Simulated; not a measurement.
**BN: single-point calculation**

System: BN (R3m, 2 atoms in the cell).
Method: DFT, PBE, dispersion d4, plane waves, PAW, no spin polarisation.

The structure derives from a Materials Project entry.

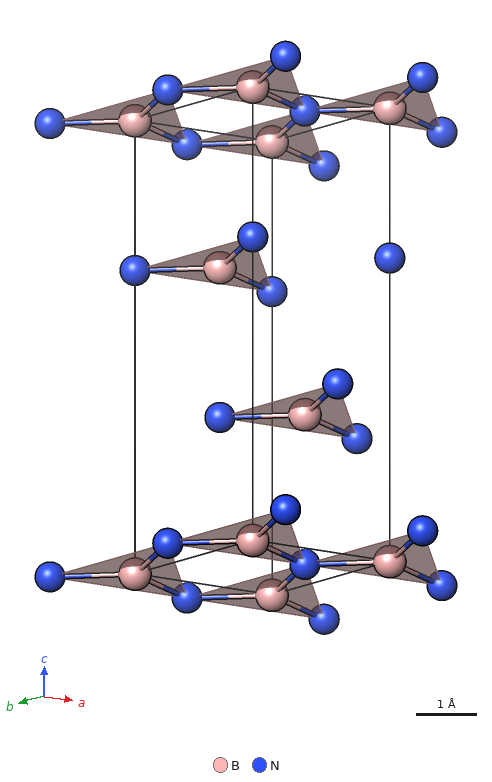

*The input geometry (polyhedral view of the cell 3 times as large as that of the calculation, set on its symmetry axes, seen at an oblique angle; polyhedra are completed across the faces of the cell).*

### Input
```yaml
crystal:
  lattice:
    - [1.2384954568, 0.7150456854, 2.7182116809]
    - [-1.2384954568, 0.7150456854, 2.7182116809]
    - [0.0, -1.4300913708, 2.7182116809]
  atoms:
    - { symbol: B, position: [1.0010547317, 1.0010547317, 1.0010547317] }
    - { symbol: "N", position: [0.3313782683, 0.3313782683, 0.3313782683] }
basis:
  ecutwfc: 420
kpoints:
  mp_grid: { grid: [12, 12, 12] }
hamiltonian:
  xc: pbe
  dispersion: d4
scf:
  occupations: { method: fixed }
output:
  forces: true
  eigenvalues: true
  stress: true
```

Machine: 1 thread of Intel Xeon (Granite Rapids), 32 GiB of memory available, shared host.

Command:
```bash
dft run input.yaml --threads 1 --pin off --max-ram 3072MiB --backend cpu --events-out ev --progress --plain --runs-dir out
```

### The program's output
```
Engine: dft, x86_64-unknown-linux-gnu
Pseudopotentials: kind: paw
Pseudopotential: B, paw, valence charge 3, recommended cutoff 420 eV (normal), B.paw
Pseudopotential: N, paw, valence charge 5, recommended cutoff 420 eV (normal), N.paw
Functional definition: PBE
  parameter kappa = 0.804
  parameter beta = 0.06672455060314922
  exchange = pbe_x(kappa = kappa, mu = beta*pi^2/3)
  correlation = pbe_c(beta = beta)
Crystal: 2 atoms, lattice volume = 14.443 Å³
Basis set: ecut = 420 eV, 273 PW (Γ), exchange–correlation on 48×48×48 points (8 copies of the dense FFT grid, shifted against one another)
Bands: 8, of which v1, the nominal top of the filled ones, is band 4 counted from 1 (3 counted from 0)
Symmetry: 6 space group operations
Space group: R3m (ITA 160), of the structure as read, at distance tolerance 2.4e-5 Å
k-points: 189 of 1728 (time reversal used)
Non-local potential: B, projectors of the file, l = 0: 2, l = 1: 2, l = 2: 1
Non-local potential: N, projectors of the file, l = 0: 2, l = 1: 2, l = 2: 1
PAW form: soft (Blöchl's): semilocal exchange-correlation on the pseudo side does not see the compensation charge
PAW one-centre angular grid: B, 110 points (default); XC on 64 Gauss nodes
PAW one-centre angular grid: N, 110 points (default); XC on 64 Gauss nodes
Initial density: superposition of atomic densities (neutral atoms: chi_scale 0, normalization atom), corrected by the library's trained network
Initial wavefunctions: pseudopotential atomic-orbital guess
Functional: x = pbe(κ = 0.804, μ = 0.2195149727645171), c = pbe(β = 0.06672455060314922)
SCF iter   1: F=—  HF=-542.601715 eV  |F-HF|=—  |Δ(HF+E_count)|=         —  Δρ=2.75e-3  dr2=6.81e-4  ethr=1.77e-3  ⟨swp⟩=4.0  Hψ=8454  notcnv=0  defer=352
preconditioner: auto → none  [insulator: Δε(μ)=3.674 eV  Ē_g=19.728 eV  n_scr=2 (ndim 8)  ℏωp=27.6 eV  f_vac=0.000  ε∞_Penn≈3.0]
SCF iter   2: F=—  HF=-542.602275 eV  |F-HF|=—  |Δ(HF+E_count)|=   5.60e-4  Δρ=1.42e-3  dr2=1.32e-4  ethr=8.52e-6  ⟨swp⟩=3.0  Hψ=4163  notcnv=0  defer=373
SCF iter   3: F=—  HF=-542.602425 eV  |F-HF|=—  |Δ(HF+E_count)|=   1.49e-4  Δρ=3.24e-4  dr2=1.11e-5  ethr=1.65e-6  ⟨swp⟩=2.0  Hψ=2575  notcnv=0  defer=373
SCF iter   4: F=—  HF=-542.602423 eV  |F-HF|=—  |Δ(HF+E_count)|=   1.51e-6  Δρ=9.89e-5  dr2=6.63e-7  ethr=1.38e-7  ⟨swp⟩=2.5  Hψ=2275  notcnv=0
iter 5 did not close the SCF: its close was put off for the readings that it lacked (scf_convergence_deferred on its scf_iter line)
SCF iter   5: F=-542.602424 eV  HF=-542.602424 eV  |F-HF|=1.09e-7  |Δ(HF+E_count)|=   7.44e-7  Δρ=2.57e-5  dr2=2.80e-8  ethr=8.29e-9  ⟨swp⟩=2.4  Hψ=2219  notcnv=0
SCF iter   6: F=-542.602424 eV  HF=-542.602424 eV  |F-HF|=2.92e-9  |Δ(HF+E_count)|=   1.15e-7  Δρ=4.38e-6  dr2=9.09e-10  ethr=3.50e-10  ⟨swp⟩=4.0  Hψ=7896  notcnv=0
SCF 1 converged in 6 iterations: F = -542.602424 eV  dr2 = 9.09e-10
  greatest PAW one-centre occupation: 0.802 electrons in one spin orbital (limit 2), on the N atom at site 1 (counted from 0), in its partial waves of l = 0
SCF converged after 6 iterations
Free energy (F): -542.602424 eV
Harris-Foulkes:  -542.602424 eV  (|F-HF|=2.92e-9)
Internal energy: -542.602424 eV  (E = F + TS)
E sigma→0 (E₀):  -542.602424 eV
Fermi energy:    7.527391 eV
--- Per-component energies (eV) ---
  E_band       = 0.859512
  E_kinetic    = 186.146753
  E_local      = -259.817144  (includes V_loc(G=0)·N_el)
  E_nonlocal   = 58.292313
  E_hartree    = 77.435214
  E_xc         = -93.021848
  E_vxc        = -115.515576  (∫ρ·V_xc dr)
  E_paw        = -207.064038  (= ΣΔE_a)
  E_vpaw       = -23.117221  (= ΣTr[D̂ρ^β])
  E_aug_tail   = 0.000096  (compensation charges beyond the density's cutoff)
  E_ewald      = -304.168995
  E_disp       = -0.404776  (pairwise vdW)
  E_smearing   = -0.000000  (= −TS)
  E_closure    = -0.000000  (closes the sum)
  Σ components = -542.602424   (vs F -542.602424, Δ=0.00e0)
--- Forces (eV/Å), atoms counted from 1 ---
  atom   1  B      0.00000000    -0.00000000     0.00048730
  atom   2  N     -0.00000000     0.00000000    -0.00048181
  max |Σ_I F_I| component: 5.49e-6 eV/Å
--- Stress (GPa, compression-positive) ---
       16.461549      -0.000000       0.000000
       -0.000000      16.461549       0.000000
        0.000000       0.000000      15.980841
  P = ⅓ Tr σ = 16.3013 GPa (163.013 kbar)
--- Band table (eV; the first three rows and the last of 189) ---
  k-point 0: bands = ["-11.1057", "4.7233", "6.1216", "6.1216", "14.4692", "19.3410", "19.3410", "20.8925"]
  k-point 1: bands = ["-10.9546", "4.8161", "5.5418", "5.8641", "14.7837", "19.2137", "19.9413", "20.4986"]
  k-point 2: bands = ["-10.5088", "4.0271", "5.1545", "5.2364", "15.5048", "18.7367", "19.7325", "21.5760"]
  k-point 188: bands = ["-9.9826", "-0.1906", "5.9984", "5.9984", "19.0395", "19.0395", "19.7370", "20.8545"]
```

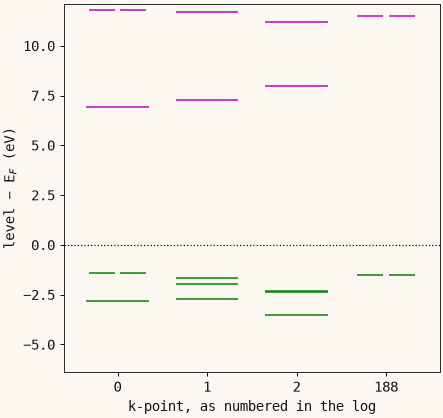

*Kohn–Sham levels near the Fermi level (dotted) at the few k-points that the log prints; levels within 0.02 eV of each other stand side by side.*

Among these points the highest filled and lowest empty levels are 8.35 eV apart; the gap on the full mesh, 3.67 eV, has an edge at a point that isn't printed.

### Results in brief

```tsv
quantity	value
outcome	converged
space group (tolerance 0.01 Å)	R3m (160)
electrons treated	8
free energy	−542.6024 eV
Fermi energy	7.527 eV
gap on the k-point mesh	3.67 eV
pressure	16.30 GPa
largest force (length of the vector)	under 0.001 eV/Å
wall time	1.8 s
peak memory	0.36 GiB
```

### Remarks

Settings chosen away from the usual ones: hamiltonian.dispersion set to d4 (from d3bj). The cell is under a pressure of 16.3 GPa at this level, so it is not at its equilibrium volume.
